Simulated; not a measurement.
# C₂H₄SSi: reading failed and doubtful runs

Aim: try 3 inputs for C₂H₄SSi as typed, read how each ends, and find what has to change.

Method: the settings change from run to run; program: unnamed code, Gaussian basis.

**1. The molecule**

An earlier PBE0-D4 in a triple-zeta def2 set relaxation fixed the geometry.

SMILES `C=C1[SiH2]S1`, 8 atoms, charge 0, spin multiplicity 1.

Atoms are counted from 1 here; the program's logs count them from 0.

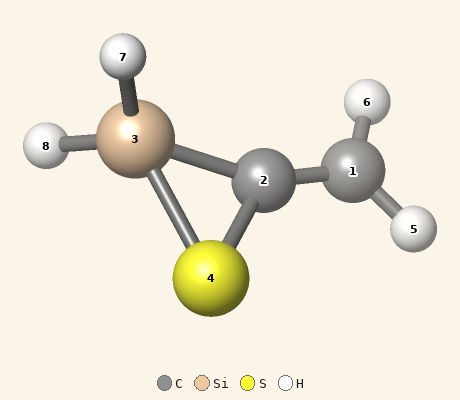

The geometry (carbon grey, silicon light orange, sulfur yellow, hydrogen white); atoms are numbered from 1 in the order of the file.

Coordinates:

```mol
C2H4SSi
  3D, bonds by distance, orders not assigned

  8  8  0  0  0  0  0  0  0  0999 V2000
   -0.6564    1.4403   -0.2505 C   0  0
   -0.1533    0.2174   -0.2808 C   0  0
    0.6418   -1.2355    0.4444 Si  0  0
    0.0285   -1.0146   -1.5663 S   0  0
   -1.0827    1.9141   -1.1286 H   0  0
   -0.6534    2.0070    0.6736 H   0  0
    2.0909   -1.2300    0.7394 H   0  0
   -0.1233   -2.1559    1.3129 H   0  0
  1  2  8  0
  2  3  8  0
  3  4  8  0
  1  5  8  0
  1  6  8  0
  3  7  8  0
  3  8  8  0
  2  4  8  0
M  END
```

**2. Attempt 1**

in.yaml

```yaml
crystal:
  periodic: [false, false, false]
  atoms:
    - {symbol: C, position_ang: [-0.656360, 1.440297, -0.250526]}
    - {symbol: C, position_ang: [-0.153273, 0.217406, -0.280800]}
    - {symbol: Si, position_ang: [0.641831, -1.235462, 0.444404]}
    - {symbol: S, position_ang: [0.028508, -1.014593, -1.566330]}
    - {symbol: H, position_ang: [-1.082653, 1.914146, -1.128578]}
    - {symbol: H, position_ang: [-0.653356, 2.007012, 0.673578]}
    - {symbol: H, position_ang: [2.090860, -1.230039, 0.739435]}
    - {symbol: H, position_ang: [-0.123257, -2.155867, 1.312917]}
basis:
  gaussian: {orbitals: aug-cc-pVTZ, fitting: {mean_field: cc-pVTZ-jkfit}}
hamiltonian: {xc: {name: BLYP}}
multiplicity: 3
output: {forces: true}
```

The run is started by

```console
$ dft run in.yaml --threads 2 --pin off --events-out ev --progress --plain --max-ram 4352MiB
```

Log:

```text
Error: YAML parse error: error: line 15 column 1: unknown field `multiplicity`, expected one of crystal, accuracy, basis, kpoints, hamiltonian, magnetization, projection, total_charge, correlation, batch, efield, external_charges, scf, relax, neb, saddle, md, ramp, phonons, dielectric, real_time, elastic, magnetic_configurations, gw, evaluate, workflow, output, checkpoint, execution
  --> <input>:15:1
   |
13 |   gaussian: {orbitals: aug-cc-pVTZ, fitting: {mean_field: cc-pVTZ…
14 | hamiltonian: {xc: {name: BLYP}}
15 | multiplicity: 3
   | ^ unknown field `multiplicity`, expected one of crystal, accuracy, basis, kpoints, hamiltonian, magnetization, projection, total_charge, correlation, batch, efield, external_charges, scf, relax, neb, saddle, md, ramp, phonons, dielectric, real_time, elastic, magnetic_configurations, gw, evaluate, workflow, output, checkpoint, execution
16 | output: {forces: true}
   |
```

Run time: 0.05 s. Hardware: 2 threads of Arm Neoverse V1, shared host.

**Diagnosis.** The program refused the input. The input holds a key that doesn't belong there. Fix: remove the key, or spell it as the input reference has it.

**3. Attempt 2**

in.yaml

```yaml
crystal:
  periodic: [false, false, false]
  atoms:
    - {symbol: C, position_ang: [-0.466933, 1.477902, -0.202766]}
    - {symbol: C, position_ang: [-0.123077, 0.212460, -0.376054]}
    - {symbol: Si, position_ang: [0.735268, -1.293244, 0.582330]}
    - {symbol: S, position_ang: [0.058982, -1.019307, -1.500654]}
    - {symbol: H, position_ang: [-1.086814, 1.935228, -1.105192]}
    - {symbol: H, position_ang: [-0.498300, 2.023920, 0.601562]}
    - {symbol: H, position_ang: [2.040632, -1.362042, 0.688357]}
    - {symbol: H, position_ang: [-0.112472, -2.171453, 1.303787]}
basis:
  gaussian: {orbitals: def2-mTZVPP, final_grid: {core_spheres: 1, valence_spheres: 1, degree: 1}}
magnetization: {spin_polarized: true, initial_magnetization: 0}
hamiltonian: {xc: {name: r2SCAN}}
accuracy: high
output: {forces: true}
```

Same command.

Log:

```text
Functional definition: r2SCAN
  name "r2SCAN"
  cite "Furness, Kaplan, Ning, Perdew & Sun, J. Phys. Chem. Lett. 11, 8208 (2020) doi:10.1021/acs.jpclett.0c02405"
  cite "Furness, Kaplan, Ning, Perdew & Sun, J. Phys. Chem. Lett. 11, 9248 (2020) doi:10.1021/acs.jpclett.0c03077"
  parent r2scan
  parameter k0 = 0.174
  parameter k1 = 0.065
  parameter a1 = 4.9479
  exchange = r2scan_x(k0 = k0, k1 = k1, a1 = a1)
  correlation = r2scan_c
2287 factors; integrals over basis functions are off by at most 5.1e-9 eV
mean field evaluation 1: about -20836.0099 eV, gradient 4.9e1 eV
mean field evaluation 2: about -20758.8846 eV, gradient 1.0e2 eV
mean field evaluation 4: about -20847.4575 eV, gradient 1.1e1 eV
mean field evaluation 8: about -20848.1051 eV, gradient 1.4e-1 eV
mean field evaluation 16: about -20907.9499 eV, gradient 2.2e1 eV
mean field evaluation 32: about -20952.8992 eV, gradient 4.7e-1 eV
mean field evaluation 64: about -20895.0350 eV, gradient 2.4e1 eV
mean field evaluation 96: about -20953.5456 eV, gradient 7.5e0 eV
mean field evaluation 128: about -20958.1504 eV, gradient 2.8e0 eV
mean field evaluation 160: about -20956.5603 eV, gradient 1.4e1 eV
mean field evaluation 192: about -20956.0775 eV, gradient 1.4e1 eV
mean field -20959.22249094 eV, -770.2372198708 hartree, gradient 2.7e-8 eV, S^2 2.847620; 12 other end points of the search recorded, 0 dependent functions left out
the calculation of the forces begins
reference -20959.22250412 eV, -770.2372203552 hartree; 23, 23 occupied and 89, 89 virtual orbitals, 2287 factors
Total energy: -20959.22250412 eV, -770.2372203552 hartree
Atom 0 at    -0.466933     1.477902    -0.202766 Å, force     9.266379   -76.053877   -21.742137 eV/Å
Atom 1 at    -0.123077     0.212460    -0.376054 Å, force    24.601355   -10.725789    12.735306 eV/Å
Atom 2 at     0.735268    -1.293244     0.582330 Å, force   -24.208716    34.941878    -7.491857 eV/Å
Atom 3 at     0.058982    -1.019307    -1.500654 Å, force   -16.843992    52.141505    22.722281 eV/Å
Atom 4 at    -1.086814     1.935228    -1.105192 Å, force     2.107543    -1.217918    -0.456708 eV/Å
Atom 5 at    -0.498300     2.023920     0.601562 Å, force     1.972036    -2.007573    -0.594224 eV/Å
Atom 6 at     2.040632    -1.362042     0.688357 Å, force     8.731834     3.807620    -3.812830 eV/Å
Atom 7 at    -0.112472    -2.171453     1.303787 Å, force    -5.626440    -0.885847    -1.359831 eV/Å
Dipole moment:     0.408763    -0.171861     1.577497 e Å
```

Run time: 29 s. Hardware: 2 threads of Arm Neoverse V1, shared host.

Diagnosis: The run converged, but a converged run isn't a right one. The integration grid is far too coarse. Its coordinates are also moved off the relaxed structure. Its energy carries the error of the grid. Fix: drop final_grid and take the default grid.

**4. Attempt 3**

in.yaml

```yaml
crystal:
  periodic: [false, false, false]
  atoms:
    - {symbol: C, position_ang: [-0.656360, 1.440297, -0.250526]}
    - {symbol: C, position_ang: [-0.153273, 0.217406, -0.280800]}
    - {symbol: Si, position_ang: [0.641831, -1.235462, 0.444404]}
    - {symbol: S, position_ang: [0.028508, -1.014593, -1.566330]}
    - {symbol: H, position_ang: [-1.082653, 1.914146, -1.128578]}
    - {symbol: H, position_ang: [-0.653356, 2.007012, 0.673578]}
    - {symbol: H, position_ang: [2.090860, -1.230039, 0.739435]}
    - {symbol: H, position_ang: [-0.123257, -2.155867, 1.312917]}
basis:
  gaussian: {orbitals: def2-TZVP}
magnetization: {spin_polarized: true, initial_magnetization: 6}
hamiltonian: {xc: {name: r2SCAN50}, dispersion: d3bj}
output: {forces: true}
```

Launched as before.

Log:

```text
Warning: the engine holds no damping parameters fitted to this dispersion correction and functional, so the run takes those fitted to r2scan50 beside the three-body term, which d3bj leaves out (hamiltonian.dispersion, under Limitations)
Functional definition: r2SCAN50
  name "r2SCAN50"
  cite "Bursch, Neugebauer, Ehlert & Grimme, J. Chem. Phys. 156, 134105 (2022) doi:10.1063/5.0086040"
  cite "Furness, Kaplan, Ning, Perdew & Sun, J. Phys. Chem. Lett. 11, 8208 (2020) doi:10.1021/acs.jpclett.0c02405"
  cite "Furness, Kaplan, Ning, Perdew & Sun, J. Phys. Chem. Lett. 11, 9248 (2020) doi:10.1021/acs.jpclett.0c03077"
  parent r2scan
  parameter a = 0.5
  parameter k0 = 0.174
  parameter k1 = 0.065
  parameter a1 = 4.9479
  exchange = (1 - a)*r2scan_x(k0 = k0, k1 = k1, a1 = a1) + a*exact_x
  correlation = r2scan_c
1190 factors; their error is unknown
mean field evaluation 1: about -20825.7810 eV, gradient 3.7e1 eV
mean field evaluation 2: about -20808.1454 eV, gradient 6.6e1 eV
mean field evaluation 4: about -20833.6564 eV, gradient 3.9e0 eV
mean field evaluation 8: about -20833.8916 eV, gradient 3.0e-1 eV
mean field evaluation 16: about -20834.0352 eV, gradient 2.7e-2 eV
mean field evaluation 32: about -20834.6708 eV, gradient 1.2e-5 eV
mean field -20834.67079121 eV, -765.6600293298 hartree, gradient 1.2e-5 eV, S^2 12.031511; 4 other end points of the search recorded, 0 dependent functions left out
the calculation of the forces begins
reference -20834.67080023 eV, -765.6600296612 hartree; 26, 20 occupied and 134, 140 virtual orbitals, 1190 factors
Total energy: -20834.74306217 eV, -765.6626852387 hartree
Atom 0 at    -0.656360     1.440297    -0.250526 Å, force    -2.848527     7.950137     1.824645 eV/Å
Atom 1 at    -0.153273     0.217406    -0.280800 Å, force     0.976578    -1.319126     1.644608 eV/Å
Atom 2 at     0.641831    -1.235462     0.444404 Å, force     2.266907    -2.780446     4.267118 eV/Å
Atom 3 at     0.028508    -1.014593    -1.566330 Å, force    -0.102976    -4.344701    -7.405729 eV/Å
Atom 4 at    -1.082653     1.914146    -1.128578 Å, force     0.140005    -0.268553     0.108629 eV/Å
Atom 5 at    -0.653356     2.007012     0.673578 Å, force    -0.216259     0.308126    -0.338882 eV/Å
Atom 6 at     2.090860    -1.230039     0.739435 Å, force    -0.075490     0.240967    -0.058540 eV/Å
Atom 7 at    -0.123257    -2.155867     1.312917 Å, force    -0.140238     0.213597    -0.041848 eV/Å
Dipole moment:    -0.245659     0.501041    -0.139789 e Å
```

Run time: 35 s. Hardware: 2 threads of Arm Neoverse V1, shared host; peak memory 0.68 GiB.

**Diagnosis.** It ended without an error, which proves nothing about the input. The spin is set far too high for this molecule. It asks for 6 unpaired electrons; the ground state has 0. Its energy belongs to an excited spin state, not the ground state. Cure: set initial_magnetization back to that of the ground state.

**5. Summary**

```
attempt               level      ended                                            cause    time
      1    BLYP/aug-cc-pVTZ    refused  the input holds a key that doesn't belong there  0.05 s
      2  r2SCAN/def2-mTZVPP  converged           the integration grid is far too coarse    29 s
      3  r2SCAN50/def2-TZVP  converged   the spin is set far too high for this molecule    35 s
```

In words: 1 refused, 2 converged. A refusal costs next to no computing time. The dangerous case is the input that converges on a wrong geometry, charge, spin, basis or grid: often only a look at the input shows it.
